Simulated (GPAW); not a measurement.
# A GW run on WS2 (Tungstenite) in GPAW, with inputs changed

What do changed inputs do to GW on WS2 (Tungstenite)?

Method: LDA and many-body steps on it, plane waves, in GPAW 26.7.0.

The database entry behind the starting cell differs from later determinations by our own check (an axis about 1.4 % long against later determinations), so it need not match the best structure at ambient conditions.

### 1. The structure

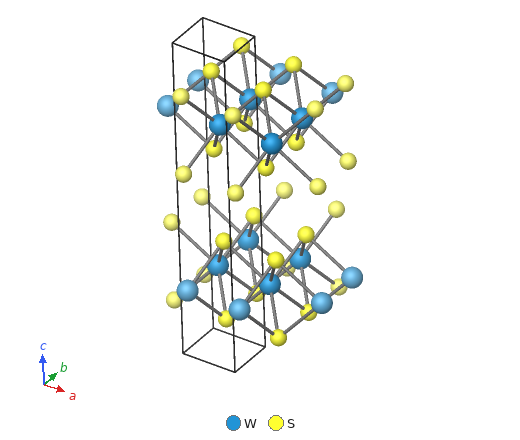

The cell as given, slightly off an axis (tungsten blue, sulfur yellow). 2×2×1 cells are drawn. Some periodic images of atoms are drawn too.

Coordinates:

```xyz
6
Lattice="3.1800 0.0000 0.0000 -1.5900 2.7540 0.0000 0.0000 0.0000 12.5000" Properties=species:S:1:pos:R:3 pbc="T T T"
W     0.0000    1.8360    3.1250
W     1.5900    0.9180    9.3750
S     0.0000    1.8360    7.8125
S     1.5900    0.9180    1.5625
S     0.0000    1.8360   10.9375
S     1.5900    0.9180    4.6875
```

The cell and positions come from the Crystallography Open Database and are kept as given unless a step says otherwise. Spin-orbit coupling is left out unless a step names it.

### 2. Base

This step: GPAW 26.7.0; G0W0 on LDA, plane waves, PAW.

Now the one-shot GW correction: screening in the RPA, then the self-energy of the levels asked for.

run.py

```python
import json
import numpy as np
from gpaw.mpi import world
from gpaw.response.g0w0 import G0W0

gw = G0W0('full.gpw',
    filename='gw',
    kpts=[0, 4, 8],
    bands=(24, 28),
    ecut=100,
    nbands=248,
    integrate_gamma='WS',
    ppa=True)
gw.calculate()
res = {mode: {k: v for k, v in r.items() if k != 'sigma_eskwn'}
       for mode, r in gw.all_results.items()}

if world.rank == 0:
    with open('result.json', 'w') as f:
        json.dump(res, f, default=lambda x: x.tolist())
```

Run with:

```
mpirun -n 4 gpaw python run.py
```

Numbers of over 12 decimals in the logs are rounded to 6 here.

The program printed:

```text
Using integrator: PointIntegrator
FrequencyGridDescriptor(from 0.000+0.000j to 0.000+27.211j eV, 2 points)
Nonperiodic BCs:  [False False False]
Using integrator: PointIntegrator
FrequencyGridDescriptor(from 0.000+0.000j to 0.000+27.211j eV, 2 points)
Nonperiodic BCs:  [False False False]
  ___  _ _ _
 |   || | | |
 | | || | | |
 |__ ||_____|
 |___|

BZ k-points: Symmetries present (total): 12

  [... matrices ...]
72 k-points: 6 x 6 x 2 Monkhorst-Pack grid + [1/12,1/12,1/4]
14 k-points in the irreducible part of the Brillouin zone
       k-points in crystal coordinates                weights
   0:     0.00000000    0.00000000    0.00000000          1/72
   1:     0.00000000    0.00000000    0.50000000          1/72
   2:     0.16666667    0.00000000    0.00000000          6/72
   3:     0.16666667    0.00000000    0.50000000          6/72
   4:     0.33333333   -0.16666667    0.00000000          6/72
   5:     0.33333333   -0.16666667    0.50000000          6/72
   6:     0.33333333    0.00000000    0.00000000          6/72
   7:     0.33333333    0.00000000    0.50000000          6/72
   8:     0.33333333    0.33333333    0.00000000          2/72
   9:     0.33333333    0.33333333    0.50000000          2/72
          ...
  13:     0.50000000    0.50000000    0.50000000          3/72

Distributing spins, k-points and bands (1 x 3 x 4) over 4 processes
Number of blocks: 1

Quasi particle states:
k-points (IBZ indices): [0, 4, 8]
Band range: (24, 28)
  [... matrices ...]
Computational parameters:
Plane wave cut-off: 100 eV
Number of bands: 248
Coulomb cutoff: None
Broadening: 0.1 eV

fxc modes: GW
Kernel: RPA
Using Godby-Needs plasmon-pole approximation:
  Fitting energy: i*E0, E0 = 1.000 Hartree
Summing all q:

Calculating screened Coulomb potential
No Coulomb truncation
FrequencyGridDescriptor(from 0.000+0.000j to 0.000+27.211j eV, 2 points)
Removing empty qpoint cache files...

Calculating chi0 body with:
    Ground state adapter containing:
    Number of spins: 1
    Number of kpoints: 72
    Number of irreducible kpoints: 14
    Number of completely occupied states: 26
    Number of partially occupied states: 26
    Occupied states memory: 6.3984375 M / cpu

    Linear response parametrization:
    q_c: [1.3877787807814457e-17, 1.3877787807814457e-17, 0.0]
    Number of frequency points: 2
    Planewave cutoff: 100.0
    Number of bands: 248
    Number of planewaves: 267
    Broadening (eta): 1e-06
    comm.size: 4
    kncomm.size: 4
    blockcomm.size: 1

    Memory estimate of potentially large arrays:
        chi0_wGG: 2.175568 M / cpu
Integrating chi0 body.

Symmetries of q_c:
    Direct symmetries (Uq -> q): 12
    Indirect symmetries (TUq -> q): 0
In total 12 allowed symmetries.

  [... matrices ...]
14 groups of equivalent kpoints. 80.555556% reduction.

Integral kind: response function
Integrating chi0 head and wings.

Symmetries of q_c:
    Direct symmetries (Uq -> q): 12
    Indirect symmetries (TUq -> q): 0
In total 12 allowed symmetries.

  [... matrices ...]
14 groups of equivalent kpoints. 80.555556% reduction.

Integral kind: response function wings

Calculating chi0 body with:
    Ground state adapter containing:
    Number of spins: 1
    Number of kpoints: 72
    Number of irreducible kpoints: 14
    Number of completely occupied states: 26
    Number of partially occupied states: 26
[... the further q-points ...]

Results:
f:      Occupation numbers
eps:     KS-eigenvalues [eV]
vxc:     KS vxc [eV]
exx:     Exact exchange [eV]
sigma:   Self-energies [eV]
dsigma:  Self-energy derivatives
Z:       Renormalization factors
qp:      QP-energies [eV]

k-point 0 (0): (0.000, 0.000, 0.000)                GW
band       f     eps     vxc     exx   sigma  dsigma       Z      qp
                                                                   GW
  24   1.000   7.030 -17.252 -18.118   1.098  -0.264   0.791   7.214
  25   1.000   8.176 -19.092 -19.393   0.668  -0.267   0.789   8.466
  26   0.000  10.400 -18.631 -13.755  -3.782  -0.265   0.791  11.265
  27   0.000  10.400 -18.631 -13.755  -3.782  -0.265   0.791  11.265

k-point 1 (4): (0.333, -0.167, 0.000)                GW
band       f     eps     vxc     exx   sigma  dsigma       Z      qp
                                                                   GW
  24   1.000   6.635 -18.293 -19.460   1.429  -0.272   0.786   6.841
  25   1.000   6.668 -18.381 -19.501   1.408  -0.272   0.786   6.895
[...]
k-point 2 (8): (0.333, 0.333, 0.000)                GW
band       f     eps     vxc     exx   sigma  dsigma       Z      qp
                                                                   GW
[...]
25   1.000   7.584 -18.806 -19.083   0.679  -0.265   0.791   7.901
  26   0.000   9.302 -20.191 -15.763  -3.255  -0.262   0.793  10.231
  27   0.000   9.302 -20.191 -15.763  -3.255  -0.262   0.793  10.231
```

Run time: 5.2 min. Hardware: 4 MPI ranks of Arm Neoverse V1, shared host; peak memory 1.8 GiB.

Numbers from this step:

| Item | Value |
| --- | --- |
| G0W0 gap on the points computed | 1.393 eV |
| least direct G0W0 gap on the computed points | 2.330 eV |
| Z at the valence top | 0.7890 |
| Z at the conduction bottom | 0.7974 |
| starting gap on the mesh | 0.9686 eV |
| k of the valence top | 0, 0, 0 |
| k of the conduction bottom | 0.3333, -0.1667, 0 |

The gap on the mesh goes from 0.97 eV to 1.39 eV, a correction of +0.42 eV.

### 3. Fewer bands

Changes to run.py since step 2:

```diff
@@ -10,3 +10,3 @@
     ecut=100,
-    nbands=248,
+    nbands=46,
     integrate_gamma='WS',
```

Run with:

```
mpirun -n 4 gpaw python run.py
```

The program printed:

```text
Using integrator: PointIntegrator
FrequencyGridDescriptor(from 0.000+0.000j to 0.000+27.211j eV, 2 points)
Nonperiodic BCs:  [False False False]
Using integrator: PointIntegrator
FrequencyGridDescriptor(from 0.000+0.000j to 0.000+27.211j eV, 2 points)
Nonperiodic BCs:  [False False False]
  ___  _ _ _
 |   || | | |
 | | || | | |
 |__ ||_____|
 |___|

BZ k-points: Symmetries present (total): 12

  [... matrices ...]
72 k-points: 6 x 6 x 2 Monkhorst-Pack grid + [1/12,1/12,1/4]
14 k-points in the irreducible part of the Brillouin zone
       k-points in crystal coordinates                weights
   0:     0.00000000    0.00000000    0.00000000          1/72
   1:     0.00000000    0.00000000    0.50000000          1/72
   2:     0.16666667    0.00000000    0.00000000          6/72
[...]
9:     0.33333333    0.33333333    0.50000000          2/72
          ...
  13:     0.50000000    0.50000000    0.50000000          3/72

Distributing spins, k-points and bands (1 x 3 x 4) over 4 processes
Number of blocks: 1

Quasi particle states:
k-points (IBZ indices): [0, 4, 8]
Band range: (24, 28)
  [... matrices ...]
Computational parameters:
Plane wave cut-off: 100 eV
Number of bands: 46
Coulomb cutoff: None
Broadening: 0.1 eV

fxc modes: GW
Kernel: RPA
Using Godby-Needs plasmon-pole approximation:
  Fitting energy: i*E0, E0 = 1.000 Hartree
Summing all q:

Calculating screened Coulomb potential
No Coulomb truncation
FrequencyGridDescriptor(from 0.000+0.000j to 0.000+27.211j eV, 2 points)
Removing empty qpoint cache files...

Calculating chi0 body with:
    Ground state adapter containing:
    Number of spins: 1
    Number of kpoints: 72
    Number of irreducible kpoints: 14
    Number of completely occupied states: 26
[...]
comm.size: 4
    kncomm.size: 4
    blockcomm.size: 1

    Memory estimate of potentially large arrays:
        chi0_wGG: 2.175568 M / cpu
Integrating chi0 body.

Symmetries of q_c:
    Direct symmetries (Uq -> q): 12
    Indirect symmetries (TUq -> q): 0
In total 12 allowed symmetries.

  [... matrices ...]
14 groups of equivalent kpoints. 80.555556% reduction.

Integral kind: response function
Integrating chi0 head and wings.

Symmetries of q_c:
    Direct symmetries (Uq -> q): 12
    Indirect symmetries (TUq -> q): 0
In total 12 allowed symmetries.

  [... matrices ...]
14 groups of equivalent kpoints. 80.555556% reduction.

Integral kind: response function wings

Calculating chi0 body with:
    Ground state adapter containing:
    Number of spins: 1
    Number of kpoints: 72
    Number of irreducible kpoints: 14
    Number of completely occupied states: 26
    Number of partially occupied states: 26
[... the further q-points ...]

Results:
f:      Occupation numbers
eps:     KS-eigenvalues [eV]
vxc:     KS vxc [eV]
exx:     Exact exchange [eV]
sigma:   Self-energies [eV]
dsigma:  Self-energy derivatives
Z:       Renormalization factors
qp:      QP-energies [eV]

k-point 0 (0): (0.000, 0.000, 0.000)                GW
band       f     eps     vxc     exx   sigma  dsigma       Z      qp
                                                                   GW
  24   1.000   7.030 -17.252 -18.118   2.236  -0.269   0.788   8.110
  25   1.000   8.176 -19.092 -19.393   1.928  -0.267   0.789   9.461
  26   0.000  10.400 -18.631 -13.755  -2.257  -0.248   0.801  12.498
[...]
k-point 1 (4): (0.333, -0.167, 0.000)                GW
band       f     eps     vxc     exx   sigma  dsigma       Z      qp
                                                                   GW
[...]
k-point 2 (8): (0.333, 0.333, 0.000)                GW
band       f     eps     vxc     exx   sigma  dsigma       Z      qp
                                                                   GW
[...]
26   0.000   9.302 -20.191 -15.763  -1.937  -0.263   0.791  11.273
  27   0.000   9.302 -20.191 -15.763  -1.937  -0.263   0.791  11.273
```

It took 54 s on 4 MPI ranks; peak memory 1.8 GiB; 3.6 min of CPU time.

Numbers from this step:

```yaml
g0w0_gap_on_the_points_computed: 1.440 eV
least_direct_g0w0_gap_on_the_computed_points: 2.407 eV
z_at_the_valence_top: 0.7895
z_at_the_conduction_bottom: 0.8013
starting_gap_on_the_mesh: 0.9686 eV
k_of_the_valence_top: 0, 0, 0
k_of_the_conduction_bottom: 0.3333, -0.1667, 0
```

### 4. Low response cutoff

Changes to run.py since step 3:

```diff
@@ -9,4 +9,4 @@
     bands=(24, 28),
-    ecut=100,
-    nbands=46,
+    ecut=10,
+    nbands=248,
     integrate_gamma='WS',
```

Run with:

```
mpirun -n 4 gpaw python run.py
```

The program printed:

```text
Using integrator: PointIntegrator
FrequencyGridDescriptor(from 0.000+0.000j to 0.000+27.211j eV, 2 points)
Nonperiodic BCs:  [False False False]
Using integrator: PointIntegrator
FrequencyGridDescriptor(from 0.000+0.000j to 0.000+27.211j eV, 2 points)
Nonperiodic BCs:  [False False False]
  ___  _ _ _
 |   || | | |
 | | || | | |
 |__ ||_____|
 |___|

BZ k-points: Symmetries present (total): 12

  [... matrices ...]
72 k-points: 6 x 6 x 2 Monkhorst-Pack grid + [1/12,1/12,1/4]
14 k-points in the irreducible part of the Brillouin zone
       k-points in crystal coordinates                weights
   0:     0.00000000    0.00000000    0.00000000          1/72
   1:     0.00000000    0.00000000    0.50000000          1/72
   2:     0.16666667    0.00000000    0.00000000          6/72
[...]
9:     0.33333333    0.33333333    0.50000000          2/72
          ...
  13:     0.50000000    0.50000000    0.50000000          3/72

Distributing spins, k-points and bands (1 x 3 x 4) over 4 processes
Number of blocks: 1

Quasi particle states:
k-points (IBZ indices): [0, 4, 8]
Band range: (24, 28)
  [... matrices ...]
Computational parameters:
Plane wave cut-off: 10 eV
Number of bands: 248
Coulomb cutoff: None
Broadening: 0.1 eV

fxc modes: GW
Kernel: RPA
Using Godby-Needs plasmon-pole approximation:
  Fitting energy: i*E0, E0 = 1.000 Hartree
Summing all q:

Calculating screened Coulomb potential
No Coulomb truncation
FrequencyGridDescriptor(from 0.000+0.000j to 0.000+27.211j eV, 2 points)
Removing empty qpoint cache files...

Calculating chi0 body with:
    Ground state adapter containing:
    Number of spins: 1
    Number of kpoints: 72
    Number of irreducible kpoints: 14
    Number of completely occupied states: 26
[...]
comm.size: 4
    kncomm.size: 4
    blockcomm.size: 1

    Memory estimate of potentially large arrays:
        chi0_wGG: 0.00149536 M / cpu
Integrating chi0 body.

Symmetries of q_c:
    Direct symmetries (Uq -> q): 12
    Indirect symmetries (TUq -> q): 0
In total 12 allowed symmetries.

  [... matrices ...]
14 groups of equivalent kpoints. 80.555556% reduction.

Integral kind: response function
Integrating chi0 head and wings.

Symmetries of q_c:
    Direct symmetries (Uq -> q): 12
    Indirect symmetries (TUq -> q): 0
In total 12 allowed symmetries.

  [... matrices ...]
14 groups of equivalent kpoints. 80.555556% reduction.

Integral kind: response function wings

Calculating chi0 body with:
    Ground state adapter containing:
    Number of spins: 1
    Number of kpoints: 72
    Number of irreducible kpoints: 14
    Number of completely occupied states: 26
    Number of partially occupied states: 26
[... the further q-points ...]

Results:
f:      Occupation numbers
eps:     KS-eigenvalues [eV]
vxc:     KS vxc [eV]
exx:     Exact exchange [eV]
sigma:   Self-energies [eV]
dsigma:  Self-energy derivatives
Z:       Renormalization factors
qp:      QP-energies [eV]

k-point 0 (0): (0.000, 0.000, 0.000)                GW
band       f     eps     vxc     exx   sigma  dsigma       Z      qp
                                                                   GW
  24   1.000   7.030 -17.252 -18.118   1.835  -0.207   0.829   7.833
  25   1.000   8.176 -19.092 -19.393   1.423  -0.199   0.834   9.112
  26   0.000  10.400 -18.631 -13.755  -2.942  -0.195   0.837  12.018
[...]
k-point 1 (4): (0.333, -0.167, 0.000)                GW
band       f     eps     vxc     exx   sigma  dsigma       Z      qp
                                                                   GW
[...]
k-point 2 (8): (0.333, 0.333, 0.000)                GW
band       f     eps     vxc     exx   sigma  dsigma       Z      qp
                                                                   GW
[...]
26   0.000   9.302 -20.191 -15.763  -2.468  -0.198   0.835  10.937
  27   0.000   9.302 -20.191 -15.763  -2.468  -0.198   0.835  10.937
```

Elapsed: 3.3 min, on 4 MPI ranks; peak memory 1.8 GiB.

This step gave:

```
G0W0 gap on the points computed              : 1.344 eV
least direct G0W0 gap on the computed points : 2.307 eV
Z at the valence top                         : 0.8342
Z at the conduction bottom                   : 0.8366
starting gap on the mesh                     : 0.9686 eV
k of the valence top                         : 0, 0, 0
k of the conduction bottom                   : 0.3333, -0.1667, 0
```

### 5. Fit frequency of the plasmon pole

Changes to run.py since step 4:

```diff
@@ -9,6 +9,7 @@
     bands=(24, 28),
-    ecut=10,
+    ecut=100,
     nbands=248,
     integrate_gamma='WS',
-    ppa=True)
+    ppa=True,
+    E0=10.0)
 gw.calculate()
```

Run with:

```
mpirun -n 4 gpaw python run.py
```

The program printed:

```text
Using integrator: PointIntegrator
FrequencyGridDescriptor(from 0.000+0.000j to 0.000+10.000j eV, 2 points)
Nonperiodic BCs:  [False False False]
Using integrator: PointIntegrator
FrequencyGridDescriptor(from 0.000+0.000j to 0.000+10.000j eV, 2 points)
Nonperiodic BCs:  [False False False]
  ___  _ _ _
 |   || | | |
 | | || | | |
 |__ ||_____|
 |___|

BZ k-points: Symmetries present (total): 12

  [... matrices ...]
72 k-points: 6 x 6 x 2 Monkhorst-Pack grid + [1/12,1/12,1/4]
14 k-points in the irreducible part of the Brillouin zone
[...]
26   0.000  10.400 -18.631 -13.755  -3.671  -0.309   0.764  11.320
[...]
k-point 1 (4): (0.333, -0.167, 0.000)                GW
band       f     eps     vxc     exx   sigma  dsigma       Z      qp
                                                                   GW
[...]
k-point 2 (8): (0.333, 0.333, 0.000)                GW
band       f     eps     vxc     exx   sigma  dsigma       Z      qp
                                                                   GW
[...]
26   0.000   9.302 -20.191 -15.763  -3.128  -0.311   0.763  10.293
  27   0.000   9.302 -20.191 -15.763  -3.128  -0.311   0.763  10.293
```

Elapsed: 5.2 min, on 4 MPI ranks; peak memory 1.8 GiB; 21 min of CPU time.

Numbers from this step:

```
G0W0 gap on the points computed              : 1.375 eV
least direct G0W0 gap on the computed points : 2.276 eV
starting gap on the mesh                     : 0.9686 eV
k of the valence top                         : 0, 0, 0
k of the conduction bottom                   : 0.3333, -0.1667, 0
```

Against G0W0 in GPAW (6×6×2 mesh, 248 bands, screening to 100 eV, Godby-Needs plasmon pole), the gap moves by −0.019 eV.

### 6. Bands and relbands together

Changes to run.py since step 5:

```diff
@@ -13,3 +13,3 @@
     ppa=True,
-    E0=10.0)
+    relbands=(-1, 1))
 gw.calculate()
```

Run with:

```
mpirun -n 4 gpaw python run.py
```

The program printed:

```text
Using integrator: PointIntegrator
FrequencyGridDescriptor(from 0.000+0.000j to 0.000+27.211j eV, 2 points)
Nonperiodic BCs:  [False False False]
Using integrator: PointIntegrator
FrequencyGridDescriptor(from 0.000+0.000j to 0.000+27.211j eV, 2 points)
Nonperiodic BCs:  [False False False]

--- the script ended with ---
ValueError: Use bands or relbands!
```

Elapsed: 12 s, on 4 MPI ranks; peak memory 0.58 GiB.

The run stopped with an error after 12 s.

The program's words: ValueError: Use bands or relbands!

The fault put into this input: bands and relbands together.

(Part 1 of 2 ends here.)

[Paths, hosts, dates, memory and timing lines, banners, echoed tables and standing remarks are left out of the program output.]

[Logs are printed without paths, hosts, clocks, repeated set-up lines and the standing remarks that a program may print on its own settings, such as how far it seeks lower states.]

[Runs of the session that timed out or met a known fault of the program may be left out.]

[Hosts, paths, dates, database ids (printed as entryN), source tags and the programs' standing remarks are cut or masked in the printed files.]
